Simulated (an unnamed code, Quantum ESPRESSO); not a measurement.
# AgI (F-43m): zone-centre phonons, part 2 of 3

Aim: the zone-centre modes of AgI (F-43m).

Quantum ESPRESSO 7.5; DFT PBE, scalar-relativistic, plane waves, PseudoDojo norm-conserving pseudopotentials.

So far. Step 2 (A probe with smearing): A gap of 1.3 eV opens on this mesh, so the crystal is taken as an insulator; the start stands at 2.0 GPa. Step 4 (Ground state): The cell stands at 0.087 GPa, close enough for phonons. The relaxed cell has a = 6.609 Å (conventional setting).

The database entry behind the starting cell differs from later determinations by our own check (about 0.3 % short), so it need not match the best structure at ambient conditions.

### Step 5. Linear response at Γ

At q = 0 one unit cell holds all displacements; symmetry groups them into irreducible representations that are solved one by one. The response to a field gives ε∞ and the Born charges, which polar modes need.

File ph.in:

```
phonons
&INPUTPH
  prefix = 'x'
  outdir = './tmp'
  fildyn = 'g.dyn'
  tr2_ph = 1.0d-18
  epsil  = .true.
/
0.000000000 0.000000000 0.000000000
```

The run is started by

```console
$ OMP_NUM_THREADS=1 mpirun -n 4 ph.x -nk 4 -in ph.in > ph.out
```

The log of the run:

```text
[banners, grids, parts of the stress and lines that vanish by symmetry left out]
[banner, memory and clock lines left out]
Program PHONON v.7.5

     ./tmp/x.save/

     IMPORTANT: XC functional enforced from input :
     Exchange-correlation= PBE
                           (   1   4   3   4   0   0   0)
     Any further DFT definition will be discarded
     Please, verify this is what you really want

     G-vector sticks info

     Reading collected, re-writing distributed wavefunctions in ./tmp/

     Number and degeneracy of irreps per q-point
       N         xq(1)         xq(2)         xq(3)   N irreps
       1   0.000000000   0.000000000   0.000000000       2
        3   3

     Calculation of q =    0.0000000   0.0000000   0.0000000

     phonons

     bravais-lattice index     =            0
     lattice parameter (alat)  =       8.8312  a.u.
     unit-cell volume          =     487.0214 (a.u.)^3
     number of atoms/cell      =            2
     number of atomic types    =            2
     kinetic-energy cut-off    =      82.0000  Ry
     charge density cut-off    =     328.0000  Ry
     convergence threshold     =      1.0E-18
     beta                      =       0.7000
     number of iterations used =            4
     Exchange-correlation= PBE
                           (   1   4   3   4   0   0   0)

     celldm(1)=    8.83123  celldm(2)=    0.00000  celldm(3)=    0.00000
     celldm(4)=    0.00000  celldm(5)=    0.00000  celldm(6)=    0.00000

     crystal axes: (cart. coord. in units of alat)
               a(1) = ( -0.7071  0.0000  0.7071 )
               a(2) = (  0.0000  0.7071  0.7071 )
               a(3) = ( -0.7071  0.7071  0.0000 )

     reciprocal axes: (cart. coord. in units 2 pi/alat)
               b(1) = ( -0.7071 -0.7071  0.7071 )
               b(2) = (  0.7071  0.7071  0.7071 )
               b(3) = ( -0.7071  0.7071 -0.7071 )

     Atoms inside the unit cell:

     Cartesian axes

     site n.  atom      mass           positions (alat units)
        1  Ag    107.8682   tau(    1) = (    0.00000    0.00000    0.00000  )
        2  I     126.9045   tau(    2) = (   -0.35355    0.35355    0.35355  )

     Computing dynamical matrix for
                    q = (   0.0000000   0.0000000   0.0000000 )

     25 Sym.Ops. (with q -> -q+G )

     G cutoff =  647.9718  (  48767 G-vectors)     FFT grid: ( 54, 54, 54)
     number of k points=    16
                       cart. coord. in units 2pi/alat
        k(    1) = (   0.0000000   0.0000000   0.0000000), wk =   0.0092593
        k(    2) = (  -0.1178511   0.1178511  -0.1178511), wk =   0.0740741
        k(    3) = (  -0.2357023   0.2357023  -0.2357023), wk =   0.0740741
        [... further k-points left out ...]

     PseudoPot. # 1 for Ag read from file:
     ./pseudo/Ag.upf
     Pseudo is Norm-conserving + core correction, Zval = 19.0
     Using radial grid of 1538 points,  6 beta functions with:
                l(1) =   0
                l(2) =   0
                l(3) =   1
                l(4) =   1
                l(5) =   2
                l(6) =   2

     PseudoPot. # 2 for I  read from file:
     ./pseudo/I.upf
     Pseudo is Norm-conserving + core correction, Zval =  7.0
     Using radial grid of 1188 points,  8 beta functions with:
                l(1) =   0
                l(2) =   0
                l(3) =   1
                l(4) =   1
                l(5) =   2
                l(6) =   2
                l(7) =   3
                l(8) =   3

     Mode symmetry, T_d (-43m)  point group:

     Electric field:
     Dielectric constant
     Born effective charges as d Force / d E

     Atomic displacements:
     There are    2 irreducible representations

     Representation     1      3 modes -  To be done

     Representation     2      3 modes -  To be done

     Alpha used in Ewald sum =   2.8000

     Electric Fields Calculation

      thresh= 1.000E-02 alpha_mix =  0.700 |ddv_scf|^2 =  1.111E-07

      thresh= 3.332E-05 alpha_mix =  0.700 |ddv_scf|^2 =  1.327E-08

      thresh= 1.152E-05 alpha_mix =  0.700 |ddv_scf|^2 =  6.586E-10

      thresh= 2.566E-06 alpha_mix =  0.700 |ddv_scf|^2 =  9.528E-12

      thresh= 3.087E-07 alpha_mix =  0.700 |ddv_scf|^2 =  4.118E-13

      thresh= 6.417E-08 alpha_mix =  0.700 |ddv_scf|^2 =  1.484E-14

      thresh= 1.218E-08 alpha_mix =  0.700 |ddv_scf|^2 =  2.049E-16

      thresh= 1.431E-09 alpha_mix =  0.700 |ddv_scf|^2 =  1.069E-17

      thresh= 3.270E-10 alpha_mix =  0.700 |ddv_scf|^2 =  2.164E-19

     End of electric fields calculation

          Dielectric constant in cartesian axis

          (       5.554925166       0.000000000      -0.000000000 )
          (       0.000000000       5.554925166       0.000000000 )
          (      -0.000000000       0.000000000       5.554925166 )

          Effective charges (d Force / dE) in cartesian axis without acoustic sum rule applied (asr)

           atom    1  Ag    Mean Z*:        1.30182
      Ex  (        1.30182       -0.00000       -0.00000 )
      Ey  (       -0.00000        1.30182        0.00000 )
      Ez  (       -0.00000        0.00000        1.30182 )
           atom    2  I     Mean Z*:       -1.33844
      Ex  (       -1.33844       -0.00000       -0.00000 )
      Ey  (        0.00000       -1.33844        0.00000 )
      Ez  (       -0.00000        0.00000       -1.33844 )

          Effective charges Sum: Mean:       -0.03662
             -0.03662       -0.00000       -0.00000
             -0.00000       -0.03662        0.00000
             -0.00000        0.00000       -0.03662

          Effective charges (d Force / dE) in cartesian axis with asr applied:
           atom    1  Ag    Mean Z*:        1.32013
      E*x (        1.32013       -0.00000       -0.00000 )
      E*y (       -0.00000        1.32013        0.00000 )
      E*z (       -0.00000        0.00000        1.32013 )
           atom    2  I     Mean Z*:       -1.32013
      E*x (       -1.32013        0.00000        0.00000 )
      E*y (        0.00000       -1.32013       -0.00000 )
      E*z (        0.00000       -0.00000       -1.32013 )

     Representation #   1 modes #   1   2   3

     Self-consistent Calculation

      thresh= 1.000E-02 alpha_mix =  0.700 |ddv_scf|^2 =  3.119E-08

      thresh= 1.766E-05 alpha_mix =  0.700 |ddv_scf|^2 =  3.575E-09

      thresh= 5.979E-06 alpha_mix =  0.700 |ddv_scf|^2 =  3.561E-11

      thresh= 5.968E-07 alpha_mix =  0.700 |ddv_scf|^2 =  2.143E-12

      thresh= 1.464E-07 alpha_mix =  0.700 |ddv_scf|^2 =  6.475E-14

[...]
End of self-consistent calculation

     Convergence has been achieved

     Representation #   2 modes #   4   5   6

     Self-consistent Calculation

[...]
thresh= 7.160E-05 alpha_mix =  0.700 |ddv_scf|^2 =  9.137E-10

      thresh= 3.023E-06 alpha_mix =  0.700 |ddv_scf|^2 =  6.490E-11

      thresh= 8.056E-07 alpha_mix =  0.700 |ddv_scf|^2 =  5.774E-13

      thresh= 7.599E-08 alpha_mix =  0.700 |ddv_scf|^2 =  8.373E-15

      thresh= 9.150E-09 alpha_mix =  0.700 |ddv_scf|^2 =  2.076E-16

      thresh= 1.441E-09 alpha_mix =  0.700 |ddv_scf|^2 =  1.078E-17

      thresh= 3.283E-10 alpha_mix =  0.700 |ddv_scf|^2 =  8.419E-19

     End of self-consistent calculation

     Convergence has been achieved

     Number of q in the star =    1
     List of q in the star:
          1   0.000000000   0.000000000   0.000000000

          Dielectric constant in cartesian axis

          (       5.554925166       0.000000000      -0.000000000 )
          (       0.000000000       5.554925166       0.000000000 )
          (      -0.000000000       0.000000000       5.554925166 )

          Effective charges (d Force / dE) in cartesian axis without acoustic sum rule applied (asr)

           atom    1  Ag    Mean Z*:        1.30182
      Ex  (        1.30182       -0.00000       -0.00000 )
      Ey  (       -0.00000        1.30182        0.00000 )
      Ez  (       -0.00000        0.00000        1.30182 )
           atom    2  I     Mean Z*:       -1.33844
      Ex  (       -1.33844       -0.00000       -0.00000 )
      Ey  (        0.00000       -1.33844        0.00000 )
      Ez  (       -0.00000        0.00000       -1.33844 )

          Effective charges Sum: Mean:       -0.03662
             -0.03662       -0.00000       -0.00000
             -0.00000       -0.03662        0.00000
             -0.00000        0.00000       -0.03662

          Effective charges (d Force / dE) in cartesian axis with asr applied:
           atom    1  Ag    Mean Z*:        1.32013
      E*x (        1.32013       -0.00000       -0.00000 )
      E*y (       -0.00000        1.32013        0.00000 )
      E*z (       -0.00000        0.00000        1.32013 )
           atom    2  I     Mean Z*:       -1.32013
      E*x (       -1.32013        0.00000        0.00000 )
      E*y (        0.00000       -1.32013       -0.00000 )
      E*z (        0.00000       -0.00000       -1.32013 )

     Diagonalizing the dynamical matrix

     q = (    0.000000000   0.000000000   0.000000000 )

 **************************************************************************
     freq (    1) =      -0.058862 [THz] =      -1.963426 [cm-1]
     freq (    2) =      -0.058862 [THz] =      -1.963426 [cm-1]
     freq (    3) =      -0.058862 [THz] =      -1.963426 [cm-1]
     freq (    4) =       2.713313 [THz] =      90.506374 [cm-1]
     freq (    5) =       2.713313 [THz] =      90.506374 [cm-1]
     freq (    6) =       2.713313 [THz] =      90.506374 [cm-1]
 **************************************************************************

     Mode symmetry, T_d (-43m)  point group:

     freq (   1-   3) =         -2.0  [cm-1]   --> T_2  G_15 P_4   I+R
     freq (   4-   6) =         90.5  [cm-1]   --> T_2  G_15 P_4   I+R
```

Read from the output:

- miss of the charge sum rule: 0.03662 e
- largest acoustic frequency at the zone centre before the sum rule: -1.96 cm⁻¹
- highest optical zone-centre mode (no LO-TO term): 90.51 cm⁻¹
- lowest optical zone-centre mode: 90.51 cm⁻¹
- mean high-frequency dielectric constant: 5.555
- largest Born charge in size (third of the trace): 1.338 e

Born charge (rows field, columns displacement), before the sum rule (e), principal values of the symmetric part by kind of site:

```csv
atom,atoms with these values,low,middle,high,mean
Ag1,1,1.30,1.30,1.30,1.30
I2,1,-1.34,-1.34,-1.34,-1.34
```

In full for Ag1:

```
1.30 0.00 0.00
0.00 1.30 0.00
0.00 0.00 1.30
```

High-frequency dielectric tensor:

```
5.55 0.00 0.00
0.00 5.55 0.00
0.00 0.00 5.55
```

The acoustic modes at Γ come out as far as 2.0 cm⁻¹ from zero, where they should vanish, a small numerical error; the Born charges miss their sum rule by 0.037 e, which is fair.

### Step 6. Modes with the sum rule

A rigid shift of the crystal must cost nothing, but grids and finite bases break this; the acoustic sum rule is imposed before the matrix is diagonalised again. With Born charges the intensities follow, and the static dielectric tensor.

File dynmat.in:

```
&INPUT
  fildyn = 'g.dyn'
  asr    = 'simple'
  fileig = 'dynmat.eig'
  lperm  = .true.
/
```

The run is started by

```console
$ dynmat.x -in dynmat.in > dynmat.out
```

The log of the run:

```text
[banner, memory and clock lines left out]
Program DYNMAT v.7.5

     Reading Dynamical Matrix from file g.dyn
     ...Force constants read
     ...epsilon and Z* read
     A direction for q was not specified:TO-LO splitting will be absent

     Polarizability (A^3 units)
     multiply by 0.397092 for Clausius-Mossotti correction
        26.159102    0.000000   -0.000000
         0.000000   26.159102    0.000000
        -0.000000    0.000000   26.159102

     IR activities are in (D/A)^2/amu units

# mode   [cm-1]    [THz]      IR
    1     -0.00   -0.0000    0.0000
    2     -0.00   -0.0000    0.0000
    3      0.00    0.0000    0.0000
    4     90.53    2.7140    0.6896
    5     90.53    2.7140    0.6896
    6     90.53    2.7140    0.6896

Electronic dielectric permittivity tensor (relative, adimensional)
         5.554925    0.000000   -0.000000
         0.000000    5.554925    0.000000
        -0.000000    0.000000    5.554925

 ... with zone-center polar mode contributions
         8.041472   -0.000000   -0.000000
        -0.000000    8.041472    0.000000
        -0.000000    0.000000    8.041472
```

Numbers from this step:

| Quantity | Value |
| --- | --- |
| highest optical zone-centre mode (no LO-TO term) | 90.53 cm⁻¹ |
| lowest optical zone-centre mode | 90.53 cm⁻¹ |
| mean static dielectric constant | 8.041 |

Unit eigenvectors of the mass-weighted matrix after the sum rule; no LO-TO term. Modes at Γ, with each element's share of the kinetic energy:

```csv
mode,frequency (cm⁻¹),symmetry,Ag %,I %
1,0.0,acoustic,46,54
2,0.0,acoustic,46,54
3,0.0,acoustic,46,54
4,90.5,T2,54,46
5,90.5,T2,54,46
6,90.5,T2,54,46
```

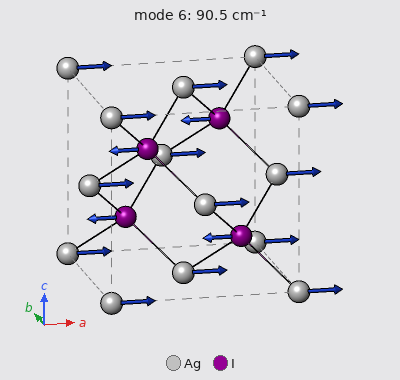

Displacement patterns of mode 6 at Γ; arrows are exaggerated. Bonds to atoms that aren't drawn are left out. Some periodic images of atoms are drawn too.

Degenerate modes summed, no LO-TO term. Infrared lines, with heights relative to the strongest:

```csv
position (cm⁻¹),lines merged,label,"IR intensity, relative"
91,3,T2,100
```

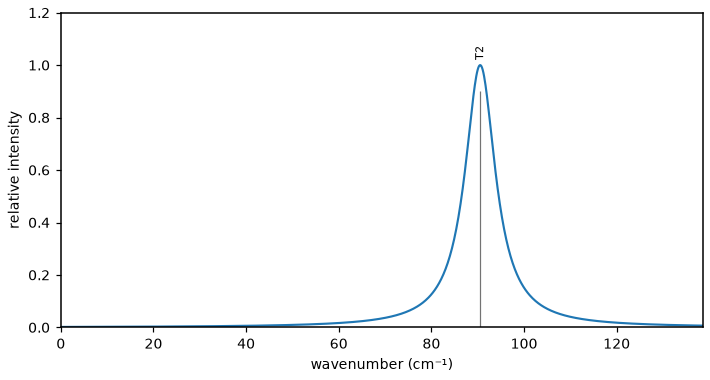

The infrared spectrum, broadened with Lorentzians of width 8 cm⁻¹; bars mark the lines.

Static dielectric tensor (ions relaxed, fixed cell):

```
8.04 0.00 0.00
0.00 8.04 0.00
0.00 0.00 8.04
```

The rule moves no optical mode by more than 0.1 cm⁻¹.

### Step 7. Sum rules set otherwise (asr no)

Without the rule the raw error of the acoustic modes shows.

File dynmat.in:

```
&INPUT
  fildyn = 'g.dyn'
  asr    = 'no'
  fileig = 'dynmat.eig'
  lperm  = .true.
/
```

The run is started by

```console
$ dynmat.x -in dynmat.in > dynmat.out
```

The log of the run:

```text
[banner, memory and clock lines left out]
Program DYNMAT v.7.5

     Reading Dynamical Matrix from file g.dyn
     ...Force constants read
     ...epsilon and Z* read
     A direction for q was not specified:TO-LO splitting will be absent

     Polarizability (A^3 units)
     multiply by 0.397092 for Clausius-Mossotti correction
        26.159102    0.000000   -0.000000
         0.000000   26.159102    0.000000
        -0.000000    0.000000   26.159102

     IR activities are in (D/A)^2/amu units

# mode   [cm-1]    [THz]      IR
    1     -1.96   -0.0589    0.0001
    2     -1.96   -0.0589    0.0001
    3     -1.96   -0.0589    0.0001
    4     90.51    2.7133    0.6880
    5     90.51    2.7133    0.6880
    6     90.51    2.7133    0.6880

Electronic dielectric permittivity tensor (relative, adimensional)
         5.554925    0.000000   -0.000000
         0.000000    5.554925    0.000000
        -0.000000    0.000000    5.554925

 ... with zone-center polar mode contributions
         8.037204   -0.000000   -0.000000
        -0.000000    8.037204    0.000000
        -0.000000    0.000000    8.037204
```

Read from the output:

* highest optical zone-centre mode (no LO-TO term): 90.51 cm⁻¹
* lowest optical zone-centre mode: 90.51 cm⁻¹
* mean static dielectric constant: 8.037

Zone-centre frequencies as printed; negative means imaginary. Modes:

```csv
mode,frequency (cm⁻¹)
1,-1.96
2,-1.96
3,-1.96
4,90.51
5,90.51
6,90.51
```

Against the first rule no mode moves by more than 2.0 cm⁻¹.

### Step 8. Sum rules set otherwise: a sum rule for molecules or wires on a crystal

This rule also removes rotations, which suits wires and not a crystal; it is tried to see the harm.

File dynmat.in:

```
&INPUT
  fildyn = 'g.dyn'
  asr    = 'one-dim'
  fileig = 'dynmat.eig'
  lperm  = .true.
/
```

The run is started by

```console
$ dynmat.x -in dynmat.in > dynmat.out
```

The log of the run:

```text
[banner, memory and clock lines left out]
Program DYNMAT v.7.5

     Reading Dynamical Matrix from file g.dyn
     ...Force constants read
     ...epsilon and Z* read
asr rotation axis in 1D system=    3
     Acoustic Sum Rule: || Z*(ASR) - Z*(orig)|| =    1.867488E+00
     Acoustic Sum Rule: ||dyn(ASR) - dyn(orig)||=    7.230272E-02
     A direction for q was not specified:TO-LO splitting will be absent

     Polarizability (A^3 units)
     multiply by 0.397092 for Clausius-Mossotti correction
        26.159102    0.000000   -0.000000
         0.000000   26.159102    0.000000
        -0.000000    0.000000   26.159102

     IR activities are in (D/A)^2/amu units

# mode   [cm-1]    [THz]      IR
    1     -0.00   -0.0000    0.0000
    2     -0.00   -0.0000    0.0000
    3      0.00    0.0000    0.0000
    4      0.00    0.0000    0.0000
    5     90.51    2.7134    0.6896
    6     90.51    2.7134    0.6896

Electronic dielectric permittivity tensor (relative, adimensional)
         5.554925    0.000000   -0.000000
         0.000000    5.554925    0.000000
        -0.000000    0.000000    5.554925

 ... with zone-center polar mode contributions
         6.798788   -1.243862    0.000000
        -1.243862    6.798788    0.000000
         0.000000    0.000000    8.042650
```

The run ended normally, but on settings that are not sound.

The fault: a sum rule for molecules or wires on a crystal; 1 optical mode is projected out to zero frequency, as if it were a rotation, and the static dielectric tensor is spoilt.

For a crystal the rule has to be 'simple' or 'crystal'.

Zone-centre frequencies as printed; negative means imaginary. Modes:

```csv
mode,frequency (cm⁻¹)
1,0
2,0
3,0
4,0
5,90.51
6,90.51
```

### Step 9. The LO-TO splitting (1 0 0)

A longitudinal polar mode sets up a macroscopic field that stiffens it; the term hangs on the direction from which q goes to zero.

File dynmat.in:

```
&INPUT
  fildyn = 'g.dyn'
  asr    = 'simple'
  fileig = 'dynmat.eig'
  q(1)   = 1.0
  q(2)   = 0.0
  q(3)   = 0.0
/
```

The run is started by

```console
$ dynmat.x -in dynmat.in > dynmat.out
```

The log of the run:

```text
[banner, memory and clock lines left out]
Program DYNMAT v.7.5

     Reading Dynamical Matrix from file g.dyn
     ...Force constants read
     ...epsilon and Z* read

     Polarizability (A^3 units)
     multiply by 0.397092 for Clausius-Mossotti correction
        26.159102    0.000000   -0.000000
         0.000000   26.159102    0.000000
        -0.000000    0.000000   26.159102

     IR activities are in (D/A)^2/amu units

# mode   [cm-1]    [THz]      IR
    1     -0.00   -0.0000    0.0000
    2     -0.00   -0.0000    0.0000
    3      0.00    0.0000    0.0000
    4     90.53    2.7140    0.6896
    5     90.53    2.7140    0.6896
    6    108.92    3.2654    0.6896
```

This step gave:

* highest mode moved by the LO-TO term: 108.9 cm⁻¹

Zone-centre frequencies as printed; negative means imaginary. Modes:

```csv
mode,frequency (cm⁻¹)
1,0
2,0
3,0
4,90.53
5,90.53
6,108.9
```

The field moves one mode, from 90 to 109 cm⁻¹; the others stay.

(Part 2 of 3 ends here.)

[Host names and launcher messages were left out of these logs when they were recorded.]

[Logs are printed without paths, hosts, clocks, repeated set-up lines and the standing remarks that a program may print on its own settings, such as how far it seeks lower states.]

[Hosts, paths, dates, database ids (printed as entryN), source tags and the programs' standing remarks are cut or masked in the printed files.]
